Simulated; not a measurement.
# Valence spectra of SiC from ultraviolet to X-rays

Moissanite 3C (SiC), cubic, space group F4̄3m (No. 216), a = 4.358 Å. Calculated with the LDA functional (a plane-wave cutoff of 420 eV and 16 × 16 × 16 k-points); the density of states was taken on 26 × 26 × 26 k-points. Each shell's density of states is weighted with its atomic cross section and its angular factor (unpolarised light, analyser at 45°) and broadened (Gaussian of 0.3 eV, Lorentzian of 0.2 eV growing by 0.08 eV per eV of depth).

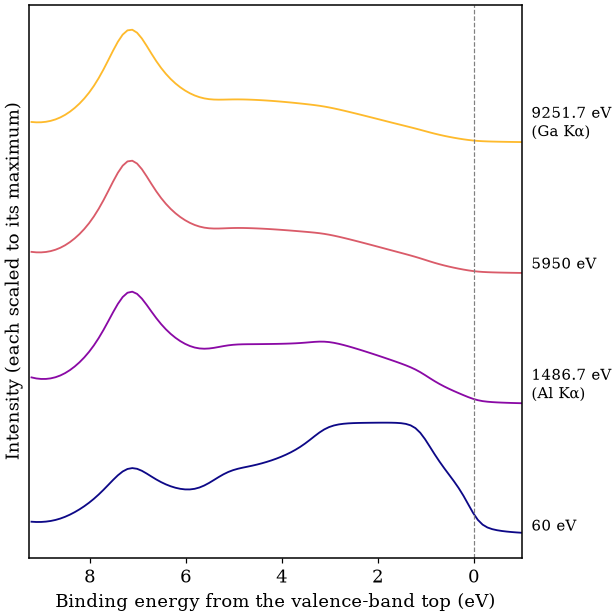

Shares of the plotted intensity:

| photon energy | Si 3s (%) | C 2p (%) | Si 3p (%) | C 2s (%) |
| --- | --- | --- | --- | --- |
| 60 eV | 4 | 75 | 13 | 7 |
| 1486.7 eV (Al Kα) | 47 | 8 | 27 | 18 |
| 5950 eV | 72 | 2 | 12 | 14 |
| 9251.7 eV (Ga Kα) | 77 | 1 | 9 | 13 |

The strongest peak in the plot lies at 1.8 eV for 60 eV photons and at 7.1 eV for 1486.7 eV photons. Si 3s gives 4 % of the plotted intensity at 60 eV and 77 % at 9251.7 eV. Another strong line lies outside the plot: a mix of C 2s and Si 3s at 11.4 eV.

The levels are Kohn–Sham ones, so measured peaks can lie elsewhere, and satellites and background are missing.

Cost of the run (SCF, bands and DOS, LDA, SiC, 2 atoms, k-mesh 16×16×16, cutoff 420 eV, dense mesh 26×26×26): 7.8 s of wall time on 2 threads of Arm Neoverse V1, shared host.
